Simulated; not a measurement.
**CaZnC2O6 (R-3): Zn_C, q = 0**

Aim: the structure, spin and electronic states of Zn_C in CaZnC2O6 (R-3) with charge 0. The model is a cell of 80 host atoms with 1 C taken out and 1 Zn put in.

Method: plane-wave PAW DFT, PBEsol; relaxation and single points of a defect supercell.

### 1. The starting structure

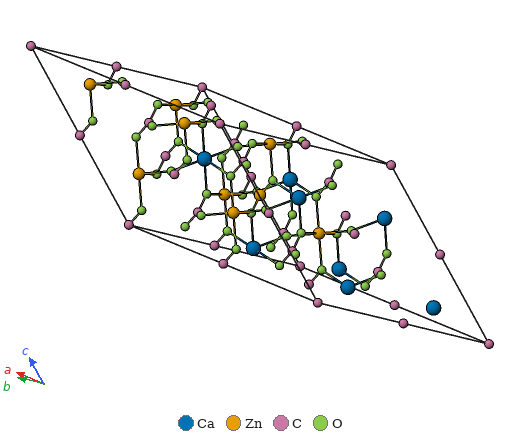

The starting structure, seen from a free direction (calcium blue, zinc orange, carbon pink, oxygen green). Bonds to atoms that aren't drawn are left out. Some periodic images of atoms are drawn too.

The cell holds 80 atoms: 8 Ca, 9 Zn, 15 C and 48 O. Its edges and angles: a = 11.991 Å, b = 11.991 Å, c = 11.991 Å, α = 47.3°, β = 47.3°, γ = 47.3°. It derives from CaZnC2O6 (space group R-3). Nearest the centre at fractional (0.379, 0.379, 0.879): Zn13 at 0.00 Å, O57 at 1.29 Å, O35 at 1.29 Å, O6 at 1.29 Å, Zn32 at 3.03 Å, Zn52 at 3.03 Å, Zn2 at 3.03 Å, O58 at 3.07 Å.

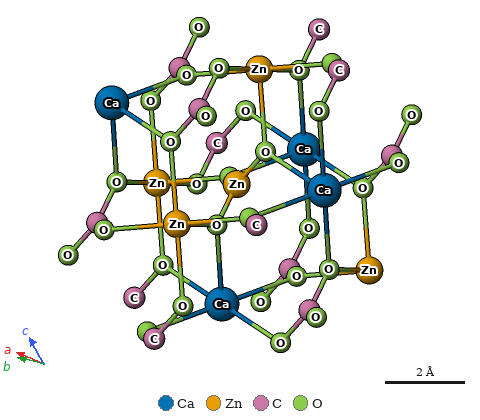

The atoms within 5 Å of the centre.

Screening for the image-charge correction: ε∞ = (3.38, 3.38, 2.61), ε0 = (10.54, 10.54, 8.61), from a response run on this crystal (DFPT, PBEsol) at that run's own cell.

The cell's shortest repeat is 9.6 Å.

### 2. Relaxation, PBEsol

Each atom starts 0.05 Å or so off its site in a random direction: a symmetric start keeps its symmetry, and would miss off-centre moves and Jahn–Teller distortions. Forces are taken at one point at (¼, ¼, ¼).

A first try with fixed occupations did not converge (80 cycles in all, 35 s). This run has a Fermi–Dirac width of 0.01 eV.

Contents of q0.relax_smeared/input.yaml:

```yaml
crystal:
  lattice:
    - [4.80970327, 2.77688344, 10.62710257]
    - [-4.80970327, 2.77688344, 10.62710257]
    - [0.0, -5.55376699, 10.62710255]
  atoms:
    - { symbol: Ca, position: [0.0, 0.0, 0.0] }
    - { symbol: Zn, position: [0.25, 0.25, 0.25] }
    - { symbol: C, position: [0.37886208, 0.37886208, 0.37886208] }
    - { symbol: C, position: [0.12113792, 0.12113792, 0.12113792] }
    - { symbol: O, position: [0.36525568, 0.01819241, 0.25096024] }
    - { symbol: O, position: [0.25096024, 0.36525568, 0.01819241] }
    - { symbol: O, position: [0.01819241, 0.25096024, 0.36525568] }
    - { symbol: O, position: [0.13474432, 0.48180759, 0.24903976] }
    - { symbol: O, position: [0.24903976, 0.13474432, 0.48180759] }
    - { symbol: O, position: [0.48180759, 0.24903976, 0.13474432] }
    - { symbol: Ca, position: [0.0, 0.0, 0.5] }
    - { symbol: Zn, position: [0.25, 0.25, 0.75] }
    - { symbol: Zn, position: [0.37886208, 0.37886208, 0.87886208] }
    - { symbol: C, position: [0.12113792, 0.12113792, 0.62113792] }
    - { symbol: O, position: [0.36525568, 0.01819241, 0.75096024] }
    - { symbol: O, position: [0.25096024, 0.36525568, 0.51819241] }
    - { symbol: O, position: [0.01819241, 0.25096024, 0.86525568] }
    - { symbol: O, position: [0.13474432, 0.48180759, 0.74903976] }
    - { symbol: O, position: [0.24903976, 0.13474432, 0.98180759] }
    - { symbol: O, position: [0.48180759, 0.24903976, 0.63474432] }
    - { symbol: Ca, position: [0.0, 0.5, 0.0] }
    - { symbol: Zn, position: [0.25, 0.75, 0.25] }
    - { symbol: C, position: [0.37886208, 0.87886208, 0.37886208] }
    - { symbol: C, position: [0.12113792, 0.62113792, 0.12113792] }
    - { symbol: O, position: [0.36525568, 0.51819241, 0.25096024] }
    - { symbol: O, position: [0.25096024, 0.86525568, 0.01819241] }
    - { symbol: O, position: [0.01819241, 0.75096024, 0.36525568] }
    - { symbol: O, position: [0.13474432, 0.98180759, 0.24903976] }
    - { symbol: O, position: [0.24903976, 0.63474432, 0.48180759] }
    - { symbol: O, position: [0.48180759, 0.74903976, 0.13474432] }
    - { symbol: Ca, position: [0.0, 0.5, 0.5] }
    - { symbol: Zn, position: [0.25, 0.75, 0.75] }
    - { symbol: C, position: [0.37886208, 0.87886208, 0.87886208] }
    - { symbol: C, position: [0.12113792, 0.62113792, 0.62113792] }
    - { symbol: O, position: [0.36525568, 0.51819241, 0.75096024] }
    - { symbol: O, position: [0.25096024, 0.86525568, 0.51819241] }
    - { symbol: O, position: [0.01819241, 0.75096024, 0.86525568] }
    - { symbol: O, position: [0.13474432, 0.98180759, 0.74903976] }
    - { symbol: O, position: [0.24903976, 0.63474432, 0.98180759] }
    - { symbol: O, position: [0.48180759, 0.74903976, 0.63474432] }
    - { symbol: Ca, position: [0.5, 0.0, 0.0] }
    - { symbol: Zn, position: [0.75, 0.25, 0.25] }
    - { symbol: C, position: [0.87886208, 0.37886208, 0.37886208] }
    - { symbol: C, position: [0.62113792, 0.12113792, 0.12113792] }
    - { symbol: O, position: [0.86525568, 0.01819241, 0.25096024] }
    - { symbol: O, position: [0.75096024, 0.36525568, 0.01819241] }
    - { symbol: O, position: [0.51819241, 0.25096024, 0.36525568] }
    - { symbol: O, position: [0.63474432, 0.48180759, 0.24903976] }
    - { symbol: O, position: [0.74903976, 0.13474432, 0.48180759] }
    - { symbol: O, position: [0.98180759, 0.24903976, 0.13474432] }
    - { symbol: Ca, position: [0.5, 0.0, 0.5] }
    - { symbol: Zn, position: [0.75, 0.25, 0.75] }
    - { symbol: C, position: [0.87886208, 0.37886208, 0.87886208] }
    - { symbol: C, position: [0.62113792, 0.12113792, 0.62113792] }
    - { symbol: O, position: [0.86525568, 0.01819241, 0.75096024] }
    - { symbol: O, position: [0.75096024, 0.36525568, 0.51819241] }
    - { symbol: O, position: [0.51819241, 0.25096024, 0.86525568] }
    - { symbol: O, position: [0.63474432, 0.48180759, 0.74903976] }
    - { symbol: O, position: [0.74903976, 0.13474432, 0.98180759] }
    - { symbol: O, position: [0.98180759, 0.24903976, 0.63474432] }
    - { symbol: Ca, position: [0.5, 0.5, 0.0] }
    - { symbol: Zn, position: [0.75, 0.75, 0.25] }
    - { symbol: C, position: [0.87886208, 0.87886208, 0.37886208] }
    - { symbol: C, position: [0.62113792, 0.62113792, 0.12113792] }
    - { symbol: O, position: [0.86525568, 0.51819241, 0.25096024] }
    - { symbol: O, position: [0.75096024, 0.86525568, 0.01819241] }
    - { symbol: O, position: [0.51819241, 0.75096024, 0.36525568] }
    - { symbol: O, position: [0.63474432, 0.98180759, 0.24903976] }
    - { symbol: O, position: [0.74903976, 0.63474432, 0.48180759] }
    - { symbol: O, position: [0.98180759, 0.74903976, 0.13474432] }
    - { symbol: Ca, position: [0.5, 0.5, 0.5] }
    - { symbol: Zn, position: [0.75, 0.75, 0.75] }
    - { symbol: C, position: [0.87886208, 0.87886208, 0.87886208] }
    - { symbol: C, position: [0.62113792, 0.62113792, 0.62113792] }
    - { symbol: O, position: [0.86525568, 0.51819241, 0.75096024] }
    - { symbol: O, position: [0.75096024, 0.86525568, 0.51819241] }
    - { symbol: O, position: [0.51819241, 0.75096024, 0.86525568] }
    - { symbol: O, position: [0.63474432, 0.98180759, 0.74903976] }
    - { symbol: O, position: [0.74903976, 0.63474432, 0.98180759] }
    - { symbol: O, position: [0.98180759, 0.74903976, 0.63474432] }
  host:
    repeats: [2, 2, 2]
    atoms:
      - { symbol: Ca, position: [0.0, 0.0, 0.0] }
      - { symbol: Zn, position: [0.5, 0.5, 0.5] }
      # ... 8 more atoms of the perfect host
basis:
  ecutwfc: 420
  xc_grid: 2
hamiltonian:
  xc: pbesol
kpoints:
  mp_grid: { grid: [1, 1, 1], shift: [0.25, 0.25, 0.25] }
scf:
  occupations: { method: fermi_dirac, width: 0.01 }
  max_iter: 80
output:
  forces: true
  charged_corrections:
    epsilon: [3.38, 3.38, 2.61]
    static_epsilon: [10.54, 10.54, 8.61]
    defect_position: [0.378862, 0.378862, 0.878862]
relax:
  f_tol: 0.02
  max_steps: 80
  random_displacement: { amplitude: 0.05, seed: 1940 }
checkpoint:
  write: "../q0.relax_smeared.run"
  compress: false
  write_wavefunctions: true
  write_every: 100000
```

The run is started by

```console
$ dft run input.yaml --threads 4 --pin off --max-ram 7536MiB --backend cpu --events-out ev --progress --plain --runs-dir out
```

Numbers of over 12 decimals in the logs are rounded to 6 here.

The program printed:

```text
[... repeated set-up lines and file paths are left out, and long positions are rounded to six places ...]
Engine: dft, x86_64-unknown-linux-gnu
Pseudopotentials: kind: paw
Pseudopotential: Ca, paw, valence charge 10, recommended cutoff 420 eV (normal), Ca.paw
Pseudopotential: Zn, paw, valence charge 12, recommended cutoff 420 eV (normal), Zn.paw
Pseudopotential: C, paw, valence charge 4, recommended cutoff 420 eV (normal), C.paw
Pseudopotential: O, paw, valence charge 6, recommended cutoff 420 eV (normal), O.paw
Functional definition: PBEsol
  exchange = pbesol_x
  correlation = pbesol_c
Crystal: 80 atoms, lattice volume = 851.613 Å³
Basis set: ecut = 420 eV, 16631 PW (Γ), exchange–correlation on 162×162×162 points (8 copies of the dense FFT grid, shifted against one another)
Bands: 348, of which v1, the nominal top of the filled ones, is band 268 counted from 1 (267 counted from 0)
Symmetry: 1 space group operations
k-points: 1
Non-local potential: Ca, projectors of the file, l = 0: 3, l = 1: 2, l = 2: 2
Non-local potential: Zn, projectors of the file, l = 0: 2, l = 1: 2, l = 2: 3, l = 3: 1
Non-local potential: C, projectors of the file, l = 0: 2, l = 1: 2, l = 2: 1
Non-local potential: O, projectors of the file, l = 0: 2, l = 1: 2, l = 2: 1
PAW form: soft (Blöchl's): semilocal exchange-correlation on the pseudo side does not see the compensation charge
PAW frozen core: Ca, regenerated for the run's functional, and the local potential with it (the file was generated under x = pbe(κ = 0.804, μ = 0.219515), c = pbe(β = 0.066725))
PAW frozen core: Zn, regenerated for the run's functional, and the local potential with it (the file was generated under x = pbe(κ = 0.804, μ = 0.219515), c = pbe(β = 0.066725))
PAW frozen core: C, regenerated for the run's functional, and the local potential with it (the file was generated under x = pbe(κ = 0.804, μ = 0.219515), c = pbe(β = 0.066725))
PAW frozen core: O, regenerated for the run's functional, and the local potential with it (the file was generated under x = pbe(κ = 0.804, μ = 0.219515), c = pbe(β = 0.066725))
PAW one-centre angular grid: Ca, 110 points (default); XC on 64 Gauss nodes
PAW one-centre angular grid: Zn, 590 points (default); XC on 64 Gauss nodes
PAW one-centre angular grid: C, 110 points (default); XC on 64 Gauss nodes
PAW one-centre angular grid: O, 110 points (default); XC on 64 Gauss nodes
Initial density: superposition of atomic densities (neutral atoms: chi_scale 0, normalization atom), corrected by the library's trained network
Initial wavefunctions: pseudopotential atomic-orbital guess
Functional: x = pbesol(κ = 0.804, μ = 0.123457), c = pbesol(β = 0.046)
SCF iter   1: F=—  HF=-74501.492030 eV  |F-HF|=—  |Δ(HF+E_count)|=         —  Δρ=1.73e-2  dr2=2.23e0  ethr=1.77e-3  ⟨swp⟩=5.0  Hψ=1322  notcnv=0  defer=63
preconditioner: auto → Resta (q_TF=auto, 2.526 Å⁻¹)  ε∞=4.4  [insulator: Δε(μ)=0.111 eV  Ē_g=15.743 eV  σ=0.010 eV  W_gap=0.99  n_scr=218 (ndim 8)  ℏωp=29.0 eV  f_vac=0.033  D(μ)=1.53/eV (n_scr^D=0)  ε∞_Penn≈4.4]
SCF iter   2: F=—  HF=-74501.078917 eV  |F-HF|=—  |Δ(HF+E_count)|=   4.13e-1  Δρ=1.80e-2  dr2=1.08e0  ethr=4.15e-4  ⟨swp⟩=2.0  Hψ=655  notcnv=0  defer=71
SCF iter   3: F=—  HF=-74500.981249 eV  |F-HF|=—  |Δ(HF+E_count)|=   9.77e-2  Δρ=1.20e-2  dr2=4.50e-1  ethr=2.01e-4  ⟨swp⟩=2.0  Hψ=655  notcnv=0  defer=71
SCF iter   4: F=—  HF=-74500.896044 eV  |F-HF|=—  |Δ(HF+E_count)|=   8.52e-2  Δρ=7.69e-3  dr2=1.66e-1  ethr=8.39e-5  ⟨swp⟩=2.0  Hψ=474  notcnv=0  defer=71
SCF iter   5: F=—  HF=-74500.889509 eV  |F-HF|=—  |Δ(HF+E_count)|=   6.53e-3  Δρ=9.64e-3  dr2=2.43e-1  ethr=3.10e-5  ⟨swp⟩=2.0  Hψ=655  notcnv=0  defer=71
SCF iter   6: F=—  HF=-74500.881199 eV  |F-HF|=—  |Δ(HF+E_count)|=   8.31e-3  Δρ=6.33e-3  dr2=1.19e-1  ethr=3.10e-5  ⟨swp⟩=1.0  Hψ=277  notcnv=0  defer=71
SCF iter   7: F=—  HF=-74500.874960 eV  |F-HF|=—  |Δ(HF+E_count)|=   6.24e-3  Δρ=9.59e-4  dr2=7.57e-3  ethr=2.21e-5  ⟨swp⟩=1.0  Hψ=277  notcnv=0  defer=71
SCF iter   8: F=—  HF=-74500.876225 eV  |F-HF|=—  |Δ(HF+E_count)|=   1.27e-3  Δρ=1.66e-3  dr2=1.42e-2  ethr=1.41e-6  ⟨swp⟩=2.0  Hψ=279  notcnv=0  defer=71
SCF iter   9: F=—  HF=-74500.875875 eV  |F-HF|=—  |Δ(HF+E_count)|=   3.50e-4  Δρ=8.90e-4  dr2=6.92e-3  ethr=1.41e-6  ⟨swp⟩=1.0  Hψ=277  notcnv=0  defer=71
SCF iter  10: F=—  HF=-74500.875726 eV  |F-HF|=—  |Δ(HF+E_count)|=   1.49e-4  Δρ=7.85e-4  dr2=5.68e-3  ethr=1.29e-6  ⟨swp⟩=1.0  Hψ=277  notcnv=0  defer=71
SCF iter  11: F=—  HF=-74500.875729 eV  |F-HF|=—  |Δ(HF+E_count)|=   3.85e-6  Δρ=1.63e-3  dr2=1.10e-2  ethr=1.06e-6  ⟨swp⟩=2.0  Hψ=278  notcnv=0  defer=71  recentre
SCF iter  12: F=—  HF=-74500.875318 eV  |F-HF|=—  |Δ(HF+E_count)|=   4.11e-4  Δρ=6.92e-4  dr2=4.05e-3  ethr=1.06e-6  ⟨swp⟩=2.0  Hψ=278  notcnv=0  defer=71
SCF iter  13: F=—  HF=-74500.875109 eV  |F-HF|=—  |Δ(HF+E_count)|=   2.10e-4  Δρ=5.26e-4  dr2=2.68e-3  ethr=7.56e-7  ⟨swp⟩=1.0  Hψ=277  notcnv=0  defer=71
SCF iter  14: F=—  HF=-74500.874997 eV  |F-HF|=—  |Δ(HF+E_count)|=   1.11e-4  Δρ=5.73e-4  dr2=2.38e-3  ethr=5.00e-7  ⟨swp⟩=1.0  Hψ=277  notcnv=0  defer=71
SCF iter  15: F=—  HF=-74500.874935 eV  |F-HF|=—  |Δ(HF+E_count)|=   6.23e-5  Δρ=7.10e-4  dr2=2.38e-3  ethr=4.44e-7  ⟨swp⟩=2.0  Hψ=279  notcnv=0  defer=71
[...]
relax step   4: F+E_penalty+E_count = -74523.04039012 eV  Δ(F+E_penalty+E_count) = -1.391e0 eV  max|allowed force component| = 1.652e0 eV/Å  Δτ_max = 0.1924 Å  (32 SCF iters, dr2 threshold 1.00e-4 eV, accepted)
relax step   5: F+E_penalty+E_count = -74523.05105165 eV  Δ(F+E_penalty+E_count) = -1.066e-2 eV  max|allowed force component| = 8.366e-1 eV/Å  Δτ_max = 0.2000 Å  (32 SCF iters, dr2 threshold 1.00e-4 eV, accepted)
relax step   6: F+E_penalty+E_count = -74523.11164892 eV  Δ(F+E_penalty+E_count) = -6.060e-2 eV  max|allowed force component| = 5.212e-1 eV/Å  Δτ_max = 0.2000 Å  (12 SCF iters, dr2 threshold 5.05e-5 eV, accepted)
relax step   7: F+E_penalty+E_count = -74523.34671072 eV  Δ(F+E_penalty+E_count) = -2.351e-1 eV  max|allowed force component| = 1.607e-1 eV/Å  Δτ_max = 0.1759 Å  (12 SCF iters, dr2 threshold 6.96e-5 eV, accepted)
relax step   8: F+E_penalty+E_count = -74523.36327790 eV  Δ(F+E_penalty+E_count) = -1.657e-2 eV  max|allowed force component| = 2.413e-1 eV/Å  Δτ_max = 0.2000 Å  (34 SCF iters, dr2 threshold 2.46e-6 eV, accepted)
relax step   9: F+E_penalty+E_count = -74523.41065730 eV  Δ(F+E_penalty+E_count) = -4.738e-2 eV  max|allowed force component| = 2.446e-1 eV/Å  Δτ_max = 0.1067 Å  (34 SCF iters, dr2 threshold 5.53e-6 eV, accepted)
relax step  10: F+E_penalty+E_count = -74523.45044486 eV  Δ(F+E_penalty+E_count) = -3.979e-2 eV  max|allowed force component| = 1.775e-1 eV/Å  Δτ_max = 0.0882 Å  (22 SCF iters, dr2 threshold 5.98e-5 eV, accepted)
relax step  11: F+E_penalty+E_count = -74523.46179980 eV  Δ(F+E_penalty+E_count) = -1.135e-2 eV  max|allowed force component| = 2.393e-1 eV/Å  Δτ_max = 0.0671 Å  (23 SCF iters, dr2 threshold 1.66e-5 eV, accepted)
relax step  12: F+E_penalty+E_count = -74523.47374854 eV  Δ(F+E_penalty+E_count) = -1.195e-2 eV  max|allowed force component| = 1.536e-1 eV/Å  Δτ_max = 0.0304 Å  (19 SCF iters, dr2 threshold 3.02e-5 eV, accepted)
relax step  13: F+E_penalty+E_count = -74523.47954136 eV  Δ(F+E_penalty+E_count) = -5.793e-3 eV  max|allowed force component| = 4.953e-2 eV/Å  Δτ_max = 0.0583 Å  (26 SCF iters, dr2 threshold 9.73e-6 eV, accepted)
relax step  14: F+E_penalty+E_count = -74523.48019590 eV  Δ(F+E_penalty+E_count) = -6.545e-4 eV  max|allowed force component| = 4.964e-2 eV/Å  Δτ_max = 0.0220 Å  (48 SCF iters, accepted)
relax step  15: F+E_penalty+E_count = -74523.48188370 eV  Δ(F+E_penalty+E_count) = -1.688e-3 eV  max|allowed force component| = 2.001e-2 eV/Å  Δτ_max = 0.0133 Å  (35 SCF iters, accepted)
[...]
relax step  16: F+E_penalty+E_count = -74523.48197937 eV  Δ(F+E_penalty+E_count) = -9.566e-5 eV  max|allowed force component| = 3.046e-3 eV/Å  Δτ_max = 0.0028 Å  (23 SCF iters, accepted)
NSCF: frozen V_eff on 1 k-points
the band table was solved once a step of the walk had ended and its energy, with any forces and stress, was formed, with the checks that follow a solve (1352 applications of the Hamiltonian). They found nothing against the state; [...]
SCF converged after 23 iterations
Free energy (F): -74523.481979 eV
Harris-Foulkes:  -74523.481979 eV  (|F-HF|=8.94e-8)
Internal energy: -74523.454270 eV  (E = F + TS)
E sigma→0 (E₀):  -74523.468125 eV
Entropy (-TS):   -0.027709 eV (-0.346 meV/atom)
Fermi energy:    6.027892 eV
--- Per-component energies (eV) ---
  E_band       = -1837.630817
  E_kinetic    = 13179.226488
  E_local      = -41612.704088  (includes V_loc(G=0)·N_el)
  E_nonlocal   = 8852.940957
  E_hartree    = 15460.324315
  E_xc         = -6485.264304
  E_vxc        = -7167.229749  (∫ρ·V_xc dr)
  E_paw        = -31627.541969  (= ΣΔE_a)
  E_vpaw       = -6010.617023  (= ΣTr[D̂ρ^β])
  E_aug_tail   = 0.115244  (compensation charges beyond the density's cutoff)
  E_ewald      = -32300.687790
  E_core_change = 10.136876  (= ΣΔE_core)
  E_smearing   = -0.027709  (= −TS)
  E_closure    = 0.000000  (closes the sum)
  Σ components = -74523.481979   (vs F -74523.481979, Δ=0.00e0)
--- Forces (eV/Å), atoms counted from 1 ---
  atom   1  Ca    -0.00019674     0.00021703     0.00089827
  atom   2  Zn    -0.00095470    -0.00142235    -0.00075627
  [... 3 atoms left out ...]
  atom   6  O      0.00076598    -0.00104860     0.00211098
  [... 3 atoms left out ...]
  atom  10  O      0.00146721    -0.00017284     0.00027012
  [... 2 atoms left out ...]
  atom  13  Zn    -0.00188045    -0.00072770    -0.00096144
  [... 18 atoms left out ...]
  atom  32  Zn    -0.00110430     0.00101914    -0.00000231
  [... 2 atoms left out ...]
  atom  35  O     -0.00110754     0.00051872     0.00148499
  [... 3 atoms left out ...]
  atom  39  O     -0.00079591    -0.00090107    -0.00010704
  [... 12 atoms left out ...]
  atom  52  Zn     0.00127796     0.00140901     0.00013145
  [... 4 atoms left out ...]
  atom  57  O      0.00144322    -0.00027343     0.00110907
  atom  58  O     -0.00071722     0.00179749    -0.00039836
  [... 22 atoms left out ...]
  max |Σ_I F_I| component: 5.54e-5 eV/Å
--- Band table (eV) ---
  k-point 0: bands = ["-32.4781", "-32.2761", "-32.2753", "-32.2750", [... 340 left out ...] "15.7213", "15.7592", "15.8441", "15.9188"]
--- Relaxed structure (16 steps of the walk, 16 accepted, 0 SCFs on fresh bases) ---
  F+E_penalty+E_count = -74523.48197937 eV   max|allowed force component| = 3.046e-3 eV/Å
  atoms:
    - { symbol: Ca, position: [9.471147806513537e-5, -0.009017, 0.011861] }
    - { symbol: Zn, position: [0.242976, 0.233390, 0.266423] }
    [... 3 atoms left out ...]
    - { symbol: O, position: [0.251849, 0.309517, 0.059534] }
    [... 3 atoms left out ...]
    - { symbol: O, position: [0.489398, 0.253981, 0.111274] }
    [... 2 atoms left out ...]
    - { symbol: Zn, position: [0.406348, 0.405227, 0.905997] }
    [... 18 atoms left out ...]
    - { symbol: Zn, position: [0.234327, 0.765696, 0.742799] }
    [... 2 atoms left out ...]
    - { symbol: O, position: [0.310384, 0.558800, 0.751719] }
    [... 3 atoms left out ...]
    - { symbol: O, position: [0.254863, 0.610740, 0.989199] }
    [... 12 atoms left out ...]
    - { symbol: Zn, position: [0.766697, 0.242023, 0.734023] }
    [... 4 atoms left out ...]
    - { symbol: O, position: [0.559828, 0.250980, 0.809991] }
    - { symbol: O, position: [0.611639, 0.488472, 0.754633] }
    [... 22 atoms left out ...]
```

The job ended after 5.3 min (4 threads of INTEL XEON PLATINUM 8581C at 2.30GHz (Emerald Rapids), shared host; peak memory 2.1 GiB).

(Continued in part 2 of 2.)

[Logs are printed without paths, hosts, clocks, repeated set-up lines and the standing remarks that a program may print on its own settings, such as how far it seeks lower states.]

[Hosts, paths, dates, database ids (printed as entryN), source tags and the programs' standing remarks are cut or masked in the printed files.]

[A defect's name tells the site on which it was built; relaxed atoms can leave that site.]

[For some hosts the program warned that the k-mesh of the response run may be too coarse for force constants and the static dielectric constant; such warnings are not shown here.]
